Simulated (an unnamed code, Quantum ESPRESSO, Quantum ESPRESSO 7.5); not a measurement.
**Work function of Au(100), 7 layers**

How much energy does it take to lift an electron out of Au(100), 7 layers, and how far do the settings matter?

Program: Quantum ESPRESSO 7.5. Level of theory: plane-wave DFT, PBE, GBRV ultrasoft pseudopotentials (geometry and cross-check by the unnamed code with PAW datasets; geometry under PBE). Results are calculated unless marked as measured.

Experimental background.

For Au (clean (100) face, which reconstructs), “Properties of real metallic surfaces: Effects of density functional semilocality and van der Waals nonlocality” (2017, arxiv:1702.08515) quotes earlier work: work function (clean (100) face, which reconstructs) 5.22 eV.

### 1. Starting point

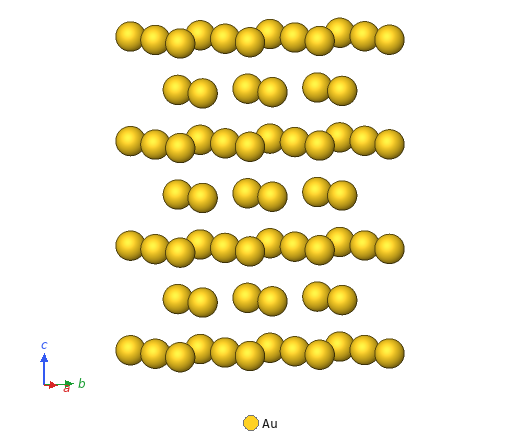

The cell as given, from the side, with the c axis up (gold yellow). 2×3×1 cells are drawn. Some periodic images of atoms are drawn too.

The cell holds 7 atoms: 7 Au. Its edges and angles: a = 2.885 Å, b = 2.885 Å, c = 28.240 Å, α = 90.0°, β = 90.0°, γ = 90.0°. It derives from Au. Vacuum lies along c.

### 2. Geometry from the unnamed code

The geometry comes first, from a plane-wave PAW code, so that the later runs on this slab share one structure.

The input, input.yaml:

```yaml
crystal:
  lattice:
    - [2.8849956672, 0.0, 0.0]
    - [0.0, 2.8849956672, 0.0]
    - [0.0, 0.0, 28.24]
  atoms:
    - { symbol: Au, position: [0.0, 0.0, 0.283286119] }
    - { symbol: Au, position: [0.5, 0.5, 0.3555240793] }
    - { symbol: Au, position: [0.0, 0.0, 0.4277620397] }
    - { symbol: Au, position: [0.5, 0.5, 0.5] }
    - { symbol: Au, position: [0.0, 0.0, 0.5722379603] }
    - { symbol: Au, position: [0.5, 0.5, 0.6444759207] }
    - { symbol: Au, position: [0.0, 0.0, 0.716713881] }
kpoints:
  mp_grid: { grid: [8, 8, 1] }
hamiltonian:
  xc: pbe
scf:
  occupations: { method: fermi_dirac, width: 0.1 }
  convergence: { dr2_threshold: 1.0e-08 }
efield:
  axis: 3
  dipole_correction: true
  ramp_position: 0.97
  ramp_width: 0.04
relax:
  f_tol: 0.01
  constraints: [{ sites: [2, 3, 4] }]
output:
  write_potential: true
  write_density: true
  volumetric_format: npy
```

Launch:

```console
$ dft run input.yaml --threads 4 --pin off --max-ram 8192MiB --backend cpu --events-out ev --progress --plain --runs-dir out
```

Numbers of over 12 decimals in the logs are rounded to 6 here.

The program printed:

```text
Engine: dft, aarch64-unknown-linux-gnu
Pseudopotentials: kind: paw
Pseudopotential: Au, paw, valence charge 19, recommended cutoff 420 eV (normal), Au.paw
Functional definition: PBE
  parameter kappa = 0.804
  parameter beta = 0.066725
  exchange = pbe_x(kappa = kappa, mu = beta*pi^2/3)
  correlation = pbe_c(beta = beta)
Crystal: 7 atoms, lattice volume = 235.047 Å³
Basis set: ecut = 420 eV, 4571 PW (Γ), exchange–correlation on 40×40×384 points (8 copies of the dense FFT grid, shifted against one another)
Bands: 80, of which v1, the nominal top of the filled ones, is band 67 counted from 1 (66 counted from 0)
Symmetry: 8 space group operations
k-points: 15 of 64
Non-local potential: Au, projectors of the file, l = 0: 3, l = 1: 2, l = 2: 2, l = 3: 1
PAW form: soft (Blöchl's): semilocal exchange-correlation on the pseudo side does not see the compensation charge
PAW one-centre angular grid: Au, 590 points (default); XC on 64 Gauss nodes
Initial density: superposition of atomic densities (neutral atoms: chi_scale 0, normalization atom), corrected by the library's trained network
Initial wavefunctions: pseudopotential atomic-orbital guess
Functional: x = pbe(κ = 0.804, μ = 0.219515), c = pbe(β = 0.066725)
SCF iter   1: F=—  HF=-92044.328745 eV  |F-HF|=—  |Δ(HF+E_count)|=         —  Δρ=4.02e-3  dr2=1.23e0  ethr=1.77e-3  p=-0.000 e·Å  D=-2.29e-4 V/Å  ΔV_dip=0.01 eV  dr2_dipole=4.45e-5  V_vac-E_F(+/−)=4.57/4.57 eV  ⟨swp⟩=7.8  Hψ=4965  notcnv=0  defer=29
efield: sawtooth ramp at fractional position 0.9700 (set: `efield.ramp_position`, or a place that a band, a saddle search or an elastic batch's reference lends), width 0.0400; the density the first Hamiltonian is built on has a dipole p = -0.000 e·Å; the dipole correction subtracts the counter field D = -2.29e-4 V/Å, which shifts the + side's vacuum level by +0.01 eV against the − side's; the planar-averaged density in the ramp window peaks in size at 2.1e-5 e/Å³
preconditioner: auto → LDOS  [metal: Δε(μ)=0.005 eV  Ē_g=9.292 eV  σ=0.100 eV  W_gap=0.01  n_scr=66 (ndim 8)  ℏωp=21.3 eV  f_vac=0.458  D(μ)=2.27/eV (n_scr^D=10)  β→1.0]
SCF iter   2: F=—  HF=-92044.292881 eV  |F-HF|=—  |Δ(HF+E_count)|=   3.59e-2  Δρ=2.34e-3  dr2=9.66e-2  ethr=9.23e-4  p=0.000 e·Å  D=4.17e-5 V/Å  ΔV_dip=-0.00 eV  dr2_dipole=1.22e-6  V_vac-E_F(+/−)=5.22/5.22 eV  ⟨swp⟩=2.0  Hψ=1452  notcnv=0  defer=62
SCF iter   3: F=—  HF=-92044.286303 eV  |F-HF|=—  |Δ(HF+E_count)|=   6.58e-3  Δρ=7.47e-4  dr2=3.22e-3  ethr=7.27e-5  p=-0.000 e·Å  D=-7.77e-6 V/Å  ΔV_dip=0.00 eV  dr2_dipole=3.98e-8  V_vac-E_F(+/−)=5.04/5.04 eV  ⟨swp⟩=2.0  Hψ=1557  notcnv=0  defer=62
SCF iter   4: F=—  HF=-92044.286261 eV  |F-HF|=—  |Δ(HF+E_count)|=   4.21e-5  Δρ=3.23e-4  dr2=4.11e-4  ethr=2.42e-6  p=0.000 e·Å  D=3.38e-6 V/Å  ΔV_dip=-0.00 eV  dr2_dipole=2.96e-9  V_vac-E_F(+/−)=5.08/5.08 eV  ⟨swp⟩=2.9  Hψ=2466  notcnv=0  defer=62
SCF iter   5: F=—  HF=-92044.286198 eV  |F-HF|=—  |Δ(HF+E_count)|=   6.29e-5  Δρ=7.04e-5  dr2=1.32e-5  ethr=3.09e-7  p=0.000 e·Å  D=7.05e-7 V/Å  ΔV_dip=-0.00 eV  dr2_dipole=1.70e-13  V_vac-E_F(+/−)=5.08/5.08 eV  ⟨swp⟩=2.3  Hψ=1715  notcnv=0  defer=62
SCF iter   6: F=—  HF=-92044.286146 eV  |F-HF|=—  |Δ(HF+E_count)|=   5.20e-5  Δρ=2.17e-5  dr2=1.23e-6  ethr=9.94e-9  p=0.000 e·Å  D=1.41e-6 V/Å  ΔV_dip=-0.00 eV  dr2_dipole=3.11e-11  V_vac-E_F(+/−)=5.08/5.08 eV  ⟨swp⟩=3.2  Hψ=2511  notcnv=0  defer=62
SCF iter   7: F=—  HF=-92044.286089 eV  |F-HF|=—  |Δ(HF+E_count)|=   5.74e-5  Δρ=9.42e-6  dr2=2.08e-7  ethr=9.22e-10  p=0.000 e·Å  D=1.48e-6 V/Å  ΔV_dip=-0.00 eV  dr2_dipole=1.39e-13  V_vac-E_F(+/−)=5.08/5.08 eV  ⟨swp⟩=2.1  Hψ=1775  notcnv=0  defer=55
SCF iter   8: F=-92044.286089 eV  HF=-92044.286089 eV  |F-HF|=1.61e-8  |Δ(HF+E_count)|=   5.48e-8  Δρ=2.36e-6  dr2=9.55e-9  ethr=7.52e-12  p=0.000 e·Å  D=1.56e-6 V/Å  ΔV_dip=-0.00 eV  dr2_dipole=1.98e-13  V_vac-E_F(+/−)=5.08/5.08 eV  ⟨swp⟩=9.1  Hψ=9095  notcnv=0
SCF 1 converged in 8 iterations: F = -92044.286089 eV  dr2 = 9.55e-9
  greatest PAW one-centre occupation: 1.000 electrons in one spin orbital (limit 2), on the Au atom at site 2 (counted from 0), in its partial waves of l = 0
relax step   1: F+E_penalty+E_count = -92044.28608865 eV  Δ(F+E_penalty+E_count) = +0.000e0 eV  max|allowed force component| = 3.742e-1 eV/Å  Δτ_max = 0.0000 Å  (8 SCF iters, accepted)
Initial density: handed on by an earlier stage of this run
Initial wavefunctions: those handed on with the density
iter 1 solved again at ethr=1.01e-4 eV; its pass at ethr=3.10e-3 eV (dr2=1.35e-1 eV) is discarded
SCF iter   1: F=—  HF=-92044.409771 eV  |F-HF|=—  |Δ(HF+E_count)|=         —  Δρ=7.18e-3  dr2=1.33e-1  ethr=1.01e-4  p=-0.000 e·Å  D=-1.02e-5 V/Å  ΔV_dip=0.00 eV  dr2_dipole=1.03e-7  V_vac-E_F(+/−)=5.09/5.09 eV  ⟨swp⟩=1.7  Hψ=4903  notcnv=0  defer=53
efield: sawtooth ramp at fractional position 0.9700 (set: `efield.ramp_position`, or a place that a band, a saddle search or an elastic batch's reference lends), width 0.0400; the density the first Hamiltonian is built on has a dipole p = -0.000 e·Å; the dipole correction subtracts the counter field D = -1.02e-5 V/Å, which shifts the + side's vacuum level by +0.00 eV against the − side's; the planar-averaged density in the ramp window peaks in size at 3.0e-5 e/Å³
preconditioner: auto → LDOS  [metal: Δε(μ)=0.208 eV  Ē_g=9.290 eV  σ=0.100 eV  W_gap=0.43  n_scr=66 (ndim 8)  ℏωp=21.3 eV  f_vac=0.445  D(μ)=1.92/eV (n_scr^D=10)  β→1.0]
SCF iter   2: F=—  HF=-92044.427160 eV  |F-HF|=—  |Δ(HF+E_count)|=   1.74e-2  Δρ=5.77e-3  dr2=3.19e-1  ethr=9.97e-5  p=0.000 e·Å  D=1.13e-5 V/Å  ΔV_dip=-0.00 eV  dr2_dipole=5.95e-7  V_vac-E_F(+/−)=4.83/4.83 eV  ⟨swp⟩=2.5  Hψ=2003  notcnv=0  defer=53  recentre
SCF iter   3: F=—  HF=-92044.377941 eV  |F-HF|=—  |Δ(HF+E_count)|=   4.92e-2  Δρ=1.75e-3  dr2=6.80e-3  ethr=9.97e-5  p=0.000 e·Å  D=4.10e-7 V/Å  ΔV_dip=-0.00 eV  dr2_dipole=1.74e-8  V_vac-E_F(+/−)=5.09/5.09 eV  ⟨swp⟩=2.0  Hψ=1916  notcnv=0  defer=53
SCF iter   4: F=—  HF=-92044.376715 eV  |F-HF|=—  |Δ(HF+E_count)|=   1.23e-3  Δρ=5.18e-4  dr2=1.22e-3  ethr=5.11e-6  p=-0.000 e·Å  D=-6.65e-7 V/Å  ΔV_dip=0.00 eV  dr2_dipole=1.02e-9  V_vac-E_F(+/−)=5.08/5.08 eV  ⟨swp⟩=2.8  Hψ=2074  notcnv=0  defer=57
SCF iter   5: F=—  HF=-92044.376438 eV  |F-HF|=—  |Δ(HF+E_count)|=   2.78e-4  Δρ=7.81e-5  dr2=1.26e-5  ethr=9.19e-7  p=-0.000 e·Å  D=-1.85e-6 V/Å  ΔV_dip=0.00 eV  dr2_dipole=4.26e-10  V_vac-E_F(+/−)=5.09/5.09 eV  ⟨swp⟩=2.3  Hψ=1713  notcnv=0  defer=57
SCF iter   6: F=—  HF=-92044.376372 eV  |F-HF|=—  |Δ(HF+E_count)|=   6.62e-5  Δρ=2.82e-5  dr2=1.77e-6  ethr=9.47e-9  p=-0.000 e·Å  D=-3.02e-6 V/Å  ΔV_dip=0.00 eV  dr2_dipole=3.70e-11  V_vac-E_F(+/−)=5.09/5.09 eV  ⟨swp⟩=3.1  Hψ=2414  notcnv=0  defer=57
SCF iter   7: F=—  HF=-92044.376327 eV  |F-HF|=—  |Δ(HF+E_count)|=   4.44e-5  Δρ=6.94e-6  dr2=1.23e-7  ethr=1.33e-9  p=-0.000 e·Å  D=-3.58e-6 V/Å  ΔV_dip=0.00 eV  dr2_dipole=6.75e-15  V_vac-E_F(+/−)=5.09/5.09 eV  ⟨swp⟩=2.1  Hψ=1806  notcnv=0  defer=65
SCF iter   8: F=-92044.376327 eV  HF=-92044.376327 eV  |F-HF|=1.21e-8  |Δ(HF+E_count)|=   7.04e-8  Δρ=2.09e-6  dr2=7.36e-9  ethr=7.52e-12  p=-0.000 e·Å  D=-3.71e-6 V/Å  ΔV_dip=0.00 eV  dr2_dipole=4.67e-15  V_vac-E_F(+/−)=5.09/5.09 eV  ⟨swp⟩=8.3  Hψ=8938  notcnv=0
SCF 2 converged in 8 iterations: F = -92044.376327 eV  dr2 = 7.36e-9
  greatest PAW one-centre occupation: 1.000 electrons in one spin orbital (limit 2), on the Au atom at site 5 (counted from 0), in its partial waves of l = 0
relax step   2: F+E_penalty+E_count = -92044.37632740 eV  Δ(F+E_penalty+E_count) = -9.024e-2 eV  max|allowed force component| = 1.472e-2 eV/Å  Δτ_max = 0.1957 Å  (8 SCF iters, accepted)
SCF iter   1: F=—  HF=-92044.376765 eV  |F-HF|=—  |Δ(HF+E_count)|=         —  Δρ=4.16e-4  dr2=4.75e-4  ethr=3.26e-6  p=-0.000 e·Å  D=-3.08e-6 V/Å  ΔV_dip=0.00 eV  dr2_dipole=2.34e-10  V_vac-E_F(+/−)=5.09/5.09 eV  ⟨swp⟩=3.3  Hψ=2657  notcnv=0  defer=68
efield: sawtooth ramp at fractional position 0.9700 (set: `efield.ramp_position`, or a place that a band, a saddle search or an elastic batch's reference lends), width 0.0400; the density the first Hamiltonian is built on has a dipole p = -0.000 e·Å; the dipole correction subtracts the counter field D = -3.08e-6 V/Å, which shifts the + side's vacuum level by +0.00 eV against the − side's; the planar-averaged density in the ramp window peaks in size at 2.7e-5 e/Å³
preconditioner: auto → LDOS  [metal: Δε(μ)=0.196 eV  Ē_g=9.279 eV  σ=0.100 eV  W_gap=0.41  n_scr=66 (ndim 8)  ℏωp=21.3 eV  f_vac=0.443  D(μ)=1.92/eV (n_scr^D=10)  β→1.0]
SCF iter   2: F=—  HF=-92044.376841 eV  |F-HF|=—  |Δ(HF+E_count)|=   7.64e-5  Δρ=3.67e-4  dr2=1.18e-3  ethr=3.57e-7  p=-0.000 e·Å  D=-3.91e-6 V/Å  ΔV_dip=0.00 eV  dr2_dipole=3.31e-10  V_vac-E_F(+/−)=5.07/5.07 eV  ⟨swp⟩=3.0  Hψ=2271  notcnv=0  defer=68  recentre
SCF iter   3: F=—  HF=-92044.376664 eV  |F-HF|=—  |Δ(HF+E_count)|=   1.78e-4  Δρ=1.07e-4  dr2=2.63e-5  ethr=3.57e-7  p=-0.000 e·Å  D=-3.40e-6 V/Å  ΔV_dip=0.00 eV  dr2_dipole=1.79e-11  V_vac-E_F(+/−)=5.09/5.09 eV  ⟨swp⟩=2.1  Hψ=1811  notcnv=0  defer=68
SCF iter   4: F=—  HF=-92044.376609 eV  |F-HF|=—  |Δ(HF+E_count)|=   5.47e-5  Δρ=3.14e-5  dr2=4.73e-6  ethr=1.98e-8  p=-0.000 e·Å  D=-3.38e-6 V/Å  ΔV_dip=0.00 eV  dr2_dipole=1.77e-14  V_vac-E_F(+/−)=5.09/5.09 eV  ⟨swp⟩=3.0  Hψ=2103  notcnv=0  defer=68
SCF iter   5: F=—  HF=-92044.376576 eV  |F-HF|=—  |Δ(HF+E_count)|=   3.29e-5  Δρ=5.92e-6  dr2=1.01e-7  ethr=3.56e-9  p=-0.000 e·Å  D=-3.41e-6 V/Å  ΔV_dip=0.00 eV  dr2_dipole=3.42e-13  V_vac-E_F(+/−)=5.09/5.09 eV  ⟨swp⟩=2.1  Hψ=1668  notcnv=0  defer=68
SCF iter   6: F=—  HF=-92044.376576 eV  |F-HF|=—  |Δ(HF+E_count)|=   1.80e-9  Δρ=2.11e-6  dr2=1.01e-8  ethr=7.61e-11  p=-0.000 e·Å  D=-3.40e-6 V/Å  ΔV_dip=0.00 eV  dr2_dipole=1.83e-13  V_vac-E_F(+/−)=5.09/5.09 eV  ⟨swp⟩=2.5  Hψ=2093  notcnv=0  defer=68
SCF iter   7: F=-92044.376576 eV  HF=-92044.376576 eV  |F-HF|=8.73e-11  |Δ(HF+E_count)|=   1.03e-8  Δρ=6.03e-7  dr2=1.04e-9  ethr=7.52e-12  p=-0.000 e·Å  D=-3.40e-6 V/Å  ΔV_dip=0.00 eV  dr2_dipole=8.25e-14  V_vac-E_F(+/−)=5.09/5.09 eV  ⟨swp⟩=9.7  Hψ=7701  notcnv=0
SCF 3 converged in 7 iterations: F = -92044.376576 eV  dr2 = 1.04e-9
  greatest PAW one-centre occupation: 1.000 electrons in one spin orbital (limit 2), on the Au atom at site 1 (counted from 0), in its partial waves of l = 0
relax step   3: F+E_penalty+E_count = -92044.37657609 eV  Δ(F+E_penalty+E_count) = -2.487e-4 eV  max|allowed force component| = 4.358e-4 eV/Å  Δτ_max = 0.0108 Å  (7 SCF iters, accepted)
NSCF: frozen V_eff on 15 k-points
the band table was solved once a step of the walk had ended and its energy, with any forces and stress, was formed, with the checks that follow a solve (5862 applications of the Hamiltonian). They found nothing against the state; the energy, forces and stress were not computed again (output.eigenvalues in the input reference)
WARN: The output density's exchange-correlation potential varies sharply where the density is thin. Do not read a vacuum level from v_tot or v_xc, or from such a field of the output density. On a cell that repeats whose density bears no net charge and no dipole along the vacuum's axis use v_es (v_loc + v_h of the components); under efield.dipole_correction with no amplitude use v_es + v_field, which holds any externa [...]
SCF converged after 7 iterations
Free energy (F): -92044.376576 eV
Harris-Foulkes:  -92044.376576 eV  (|F-HF|=8.73e-11)
Internal energy: -92044.312325 eV  (E = F + TS)
E sigma→0 (E₀):  -92044.344450 eV
Entropy (-TS):   -0.064252 eV (-9.179 meV/atom)
Fermi energy:    7.936796 eV
Dipole field:    D = -0.000003 V/Å  (p = -0.000004 e·Å, saw-weighted, corrected)
Work function:   Φ+ = 5.0917 eV   Φ− = 5.0916 eV
Levels:          The Fermi level and band energies are counted from a zero that moves with the ramp; work functions are not
--- Per-component energies (eV) ---
  E_band       = -3104.857999
  E_kinetic    = 4230.763986
  E_local      = -223090.584766  (includes V_loc(G=0)·N_el)
  E_nonlocal   = 520.814155
  E_hartree    = 109844.579749
  E_xc         = -1593.062185
  E_vxc        = -1922.356911  (∫ρ·V_xc dr)
  E_paw        = -67947.957345  (= ΣΔE_a)
  E_vpaw       = -2532.660456  (= ΣTr[D̂ρ^β])
  E_aug_tail   = 0.010097  (compensation charges beyond the density's cutoff)
  E_efield     = 0.000000  (sawtooth field / dipole correction)
  E_vefield    = 0.000114  (∫n·V_field dr)
  E_ewald      = 85991.123984
  E_smearing   = -0.064252  (= −TS)
  E_closure    = -0.000000  (closes the sum)
  Σ components = -92044.376576   (vs F -92044.376576, Δ=0.00e0)
--- Forces (eV/Å), atoms counted from 1 ---
  atom   1  Au    -0.00000000    -0.00000000    -0.00043585
  atom   2  Au    -0.00000000    -0.00000000    -0.00031859
  atom   3  Au    -0.00000000    -0.00000000    -0.47492204
  atom   4  Au    -0.00000000     0.00000000    -0.00000014
  atom   5  Au     0.00000000    -0.00000000     0.47492197
  atom   6  Au     0.00000000     0.00000000     0.00031885
  atom   7  Au     0.00000000     0.00000000     0.00043564
  max |Σ_I F_I| component: 1.54e-7 eV/Å
--- Band table (eV; the first three rows and the last of 15) ---
  k-point 0: bands = [... 63 lower, 5.9381, 6.0550, 6.0617, 6.1814, 6.1814, 6.3219, 8.1562, 8.9797, ... 9 higher]
  k-point 1: bands = [... 63 lower, 5.8812, 5.8923, 6.0463, 6.0796, 6.1662, 7.2977, 8.8937, 9.9595, ... 9 higher]
  k-point 2: bands = [... 63 lower, 5.8150, 5.9555, 5.9929, 6.0515, 6.9671, 8.5146, 10.2419, 11.8463, ... 9 higher]
  k-point 14: bands = [... 63 lower, 9.6413, 9.6413, 10.9596, 10.9596, 12.2819, 12.2819, 12.8723, 12.8772, ... 9 higher]
--- Relaxed structure (3 steps of the walk, 3 accepted, 0 SCFs on fresh bases) ---
  F+E_penalty+E_count = -92044.37657609 eV   max|allowed force component| = 4.358e-4 eV/Å
  atoms:
    - { symbol: Au, position: [-1.3904161391939442e-17, 0.0, 0.275975] }
    - { symbol: Au, position: [0.5, 0.5, 0.351223] }
    - { symbol: Au, position: [0.0, 0.0, 0.427762] }
    - { symbol: Au, position: [0.5, 0.5, 0.500000] }
    - { symbol: Au, position: [0.0, 0.0, 0.572238] }
    - { symbol: Au, position: [0.5, 0.5, 0.648777] }
    - { symbol: Au, position: [1.390415633609841e-17, 0.0, 0.724025] }
```

The job ended after 20 s (4 threads of Arm Neoverse V1, shared host; peak memory 0.74 GiB).

Relaxation path:

```
step  energy less that of the first step (eV)  largest force component (eV/Å)
   1                                   0.0000                          0.3742
   2                                  -0.0902                          0.0147
   3                                  -0.0905                          0.0004
```

Forces are held to the 8 operations that the run works with; a distortion that breaks them can't arise in this run.

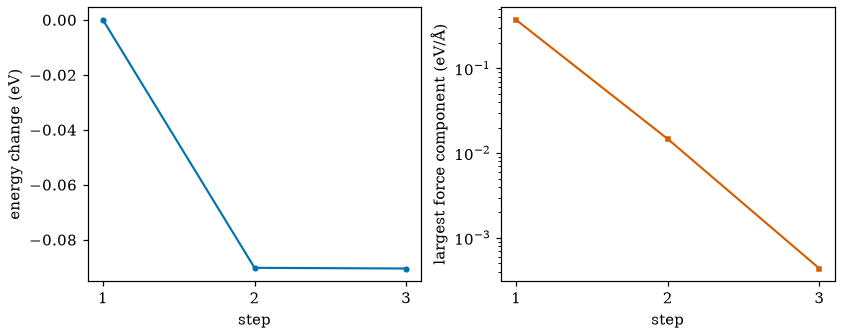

Energy and largest force along the relaxation.

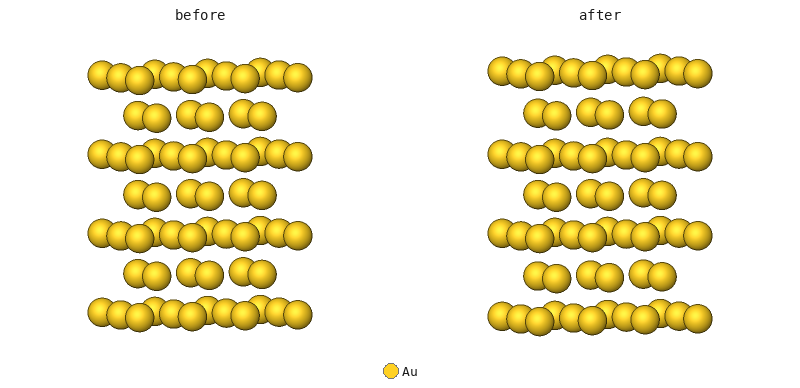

The structure before and after the relaxation, drawn at the same scale.

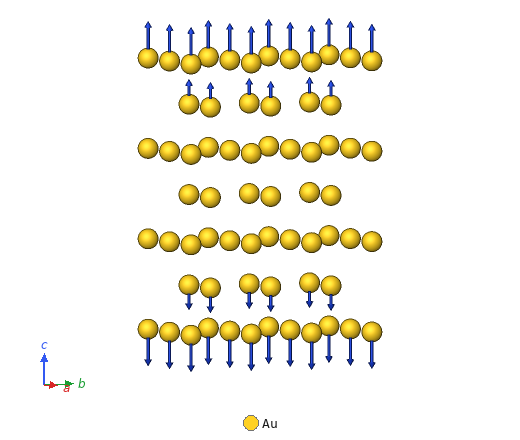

Displacements in the relaxation, exaggerated; the longest in the cell stands for 0.21 Å. 2×3×1 cells are drawn. Some periodic images of atoms are drawn too.

The atoms that moved most (Å):

```
atom     dx     dy      dz  length
 Au1  0.000  0.000  -0.206   0.206
 Au7  0.000  0.000   0.206   0.206
 Au2  0.000  0.000  -0.121   0.121
 Au6  0.000  0.000   0.121   0.121
```

The relaxed structure:

```cif
data_structure
_symmetry_space_group_name_H-M 'P 1'
_symmetry_Int_Tables_number 1
_cell_length_a 2.8850
_cell_length_b 2.8850
_cell_length_c 28.2400
_cell_angle_alpha 90.000
_cell_angle_beta 90.000
_cell_angle_gamma 90.000
_cell_volume 235.05
loop_
_atom_site_label
_atom_site_type_symbol
_atom_site_fract_x
_atom_site_fract_y
_atom_site_fract_z
_atom_site_occupancy
Au1 Au 0.00000 0.00000 0.27598 1
Au2 Au 0.50000 0.50000 0.35122 1
Au3 Au 0.00000 0.00000 0.42776 1
Au4 Au 0.50000 0.50000 0.50000 1
Au5 Au 0.00000 0.00000 0.57224 1
Au6 Au 0.50000 0.50000 0.64878 1
Au7 Au 0.00000 0.00000 0.72402 1
```

The relaxation lowers the energy by 13 meV an atom. Held were the atoms numbered 3, 4 and 5; the forces quoted are those on the free ones.

Numbers from this step:

```
free energy                     : -92044.3766 eV
energy at zero smearing         : -92044.3445 eV
smearing term TS                : 0.06425 eV
Fermi energy                    : 7.937 eV
symmetry operations             : 8
work function of the upper face : 5.092 eV
work function of the lower face : 5.092 eV
dipole along the normal         : -3.95e-6 e·Å
```

(Part 1 of 6 ends here.)

[Logs are printed without paths, hosts, clocks, repeated set-up lines and the standing remarks that a program may print on its own settings, such as how far it seeks lower states.]

[Hosts, paths, dates, database ids (printed as entryN), source tags and the programs' standing remarks are cut or masked in the printed files.]

[Maps of the electrostatic potential energy from the unnamed code leave out the sawtooth potential of an applied field or a dipole correction, so their vacuum need not be flat; planar profiles and work functions include it.]
